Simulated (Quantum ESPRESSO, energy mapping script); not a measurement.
## MnSe: a spin model with pencil and paper

Given the energies of a few magnetic orders of MnSe, solve for the couplings by hand and predict the energy of an order left out.

Calculated with Quantum ESPRESSO 7.5; PBE with U = 7 eV on Mn d, ortho-atomic projectors; plane waves, U on orthogonalised atomic orbitals unless named otherwise, collinear spin, no spin–orbit coupling.

The database entry behind the starting cell is an old determination (1938), so it need not match the best structure at ambient conditions.

**1. The starting structure**

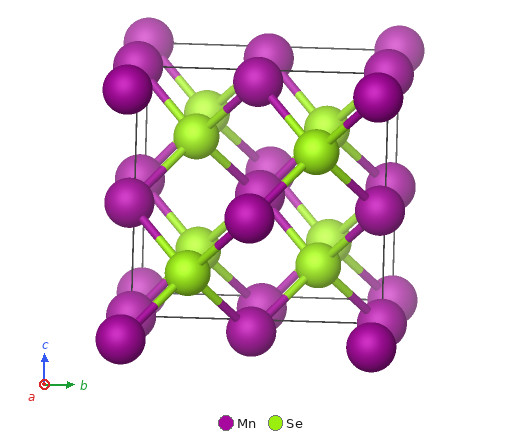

The cell as given, slightly off an axis (manganese purple, selenium green). 2×1×1 cells are drawn. This picture shows the conventional cell, with its axes. Bonds to atoms that aren't drawn are left out. Some periodic images of atoms are drawn too.

The potential files are GBRV's for PBE; pw.x takes the functional from them.

**2. Two of the runs**

The parallel order and one order with opposed moments, in one cell and on one mesh:

pw.in

```
&control
  calculation = 'scf'
  prefix = 'pw'
  outdir = './tmp/'
  pseudo_dir = './pseudo/'
  verbosity = 'low'
/
&system
  ibrav = 0
  nat = 4
  ntyp = 2
  ecutwfc = 45
  ecutrho = 360
  nbnd = 38
  occupations = 'smearing'
  smearing = 'fd'
  degauss = 0.00367493
  nspin = 2
  starting_magnetization(1) = 0.3000
/
&electrons
  conv_thr = 1.0e-08
  electron_maxstep = 120
  mixing_beta = 0.3
  mixing_mode = 'plain'
/
ATOMIC_SPECIES
  Mn 54.9380 Mn.upf
  Se 78.9710 Se.upf
CELL_PARAMETERS angstrom
  0.00000000 -2.91000000 -2.91000000
  -2.91000000 0.00000000 -2.91000000
  2.91000000 2.91000000 -5.82000000
ATOMIC_POSITIONS crystal
  Mn 0.50000000 0.50000000 0.50000000
  Mn 0.00000000 0.00000000 0.00000000
  Se 0.12500000 0.12500000 0.62500000
  Se 0.62500000 0.62500000 0.12500000
K_POINTS automatic
  6 6 6 0 0 0
HUBBARD {ortho-atomic}
U Mn-3d 7
```

On the command line:

```sh
$ OMP_NUM_THREADS=1 mpirun -n 8 pw.x -nk 8 -in pw.in > pw.out
```

The log of the run:

```text
Program PWSCF v.7.5 starts
[...]
unit-cell volume          =     665.1745 (a.u.)^3
     number of atoms/cell      =            4
[...]
number of electrons       =        42.00
     number of Kohn-Sham states=           38
     kinetic-energy cutoff     =      45.0000  Ry
     charge density cutoff     =     360.0000  Ry
     scf convergence threshold =      1.0E-08
[...]
xc contribution           =    -113.02130428 Ry
     ewald contribution        =    -243.85749284 Ry
     Hubbard energy            =       0.10491606 Ry
     total magnetization       =    10.00 Bohr mag/cell
     absolute magnetization    =    10.08 Bohr mag/cell
     convergence has been achieved in  10 iterations
=------------------------------------------------------------------------------=
   JOB DONE.
=------------------------------------------------------------------------------=
[key lines of the parts left out:]
!    total energy              =    -509.56584957 Ry
the Fermi energy is     7.3358 ev
```

Run time: 27 s. Hardware: 8 MPI ranks of Intel Xeon Platinum 8559C (Emerald Rapids), shared host; peak memory 1.2 GiB; 3.6 min of CPU time.

Changes to pw.in since step 2:

```diff
@@ -10,6 +10,6 @@
   nat = 4
-  ntyp = 2
+  ntyp = 3
   ecutwfc = 45
   ecutrho = 360
-  nbnd = 38
+  nbnd = 33
   occupations = 'smearing'
@@ -19,2 +19,3 @@
   starting_magnetization(1) = 0.3000
+  starting_magnetization(2) = -0.3000
 /
@@ -27,3 +28,4 @@
 ATOMIC_SPECIES
-  Mn 54.9380 Mn.upf
+  Mn1 54.9380 Mn.upf
+  Mn2 54.9380 Mn.upf
   Se 78.9710 Se.upf
@@ -34,4 +36,4 @@
 ATOMIC_POSITIONS crystal
-  Mn 0.50000000 0.50000000 0.50000000
-  Mn 0.00000000 0.00000000 0.00000000
+  Mn1 0.50000000 0.50000000 0.50000000
+  Mn2 0.00000000 0.00000000 0.00000000
   Se 0.12500000 0.12500000 0.62500000
@@ -41,2 +43,3 @@
 HUBBARD {ortho-atomic}
-U Mn-3d 7
+U Mn1-3d 7
+U Mn2-3d 7
```

The log of the run:

```text
[banner, memory and clock lines left out]
Program PWSCF v.7.5 starts
[...]
unit-cell volume          =     665.1745 (a.u.)^3
     number of atoms/cell      =            4
[...]
number of electrons       =        42.00
     number of Kohn-Sham states=           33
     kinetic-energy cutoff     =      45.0000  Ry
     charge density cutoff     =     360.0000  Ry
[...]
The total energy is F=E-TS. E is the sum of the following terms:
     one-electron contribution =    -326.13677528 Ry
     hartree contribution      =     173.32251722 Ry
     xc contribution           =    -113.01113611 Ry
     ewald contribution        =    -243.85749284 Ry
     Hubbard energy            =       0.11337742 Ry
     total magnetization       =    -0.00 Bohr mag/cell
     absolute magnetization    =     9.96 Bohr mag/cell
     convergence has been achieved in  12 iterations
[key lines of the parts left out:]
!    total energy              =    -509.56950960 Ry
the Fermi energy is     7.2647 ev
```

Run time: 30 s. Hardware: 8 MPI ranks; peak memory 1.3 GiB.

At zero occupation width the energies are -6932.99658 and -6933.04637 eV for 2 Mn atoms, so ΔE = 1000 × (-6933.04637 − (-6932.99658)) / 2 = -24.90 meV a magnetic atom.

**3. The orders used, and who is opposed**

Each order is measured in this way from the parallel run of its own cell. n counts, for a mean magnetic atom, the neighbours of each shell whose moment is opposed.

| order | ΔE (meV) | n at 4.12 Å (of 12) | n at 5.82 Å (of 6) |
| --- | --- | --- | --- |
| compensated +− in cell A | -24.90 | 6 | 6 |
| compensated +− in cell B | -32.47 | 8 | 0 |
| uncompensated ++− in cell C | ? | 5.33 | 1.33 |

Wanted: the couplings, and ΔE of the order “uncompensated ++− in cell C”.

**4. The equations**

With E = −Σ J e·e over ordered pairs of unit vectors, an atom's energy is −Σ J (z − 2n), since each opposed neighbour turns +1 into −1. Against the parallel order, ΔE = 2 Σ n J:

- 12 J₁ + 12 J₂ = -24.90
- 16 J₁ = -32.47

Cramer's rule: the determinant of the left side is D = -192; with the column of each J replaced by the energies it is D₁ = 389.6 and D₂ = 8.760. So J₁ = -2.03 meV and J₂ = -0.0456 meV.

**5. The order left out**

ΔE = 10.66 × (-2.03) + 2.66 × (-0.0456) = -21.75 meV.

**6. Mean-field temperature**

In the lowest order (compensated +− in cell B) a spin feels the field h = 2 J₀ m with J₀ = Σ J (z − 2n) = (-2.03) × (-4) + (-0.0456) × (6) = 7.844 meV. For classical unit spins m ≈ h/3k_BT near the transition, so k_BT = 2 J₀/3 and T = 2 × 7.844 / (3 × 0.08617) = 60.7 K.

**7. Summary of results**

- J₁, Mn–Mn at 4.12 Å: -2.03 meV
- J₂, Mn–Mn at 5.82 Å: -0.0456 meV
- ΔE predicted for the withheld order: -21.8 meV
- ΔE of the withheld run: -21.9 meV
- mean-field temperature by hand: 60.7 K

In words: The hand solution predicts -21.75 meV and the withheld run gave -21.89 meV, a miss of 0.14 meV on a scale of 32.5 meV, so these shells carry the energies well. A least-squares fit to all 5 orders gives -1.99, -0.0572 and -0.0182 meV, with a third shell at 7.13 Å that the hand model leaves out. The least-squares couplings give 60.1 K in mean field and 19.7 K by Monte Carlo, which keeps the fluctuations. This set was picked because its moments stay put and its equations are well conditioned; many sets are less well behaved. Shells left out of the hand model add to these values wherever the orders used reverse them, so each J is partly a sum. A fit with one more shell, at 8.23 Å, gives -2.0, -0.056, -0.018 and -0.0065 meV and 59.8 K in mean field.

[Logs and program files are shortened in this print: banners, set-up blocks, solver, clock and traceback lines can be left out without a mark of their own.]

[Logs are printed without paths, hosts, clocks, repeated set-up lines and the standing remarks that a program may print on its own settings, such as how far it seeks lower states.]

[Hosts, paths, dates, database ids (printed as entryN), source tags and the programs' standing remarks are cut or masked in the printed files.]

[Where a cell is said to come from a database of computed structures, the database is the Materials Project.]
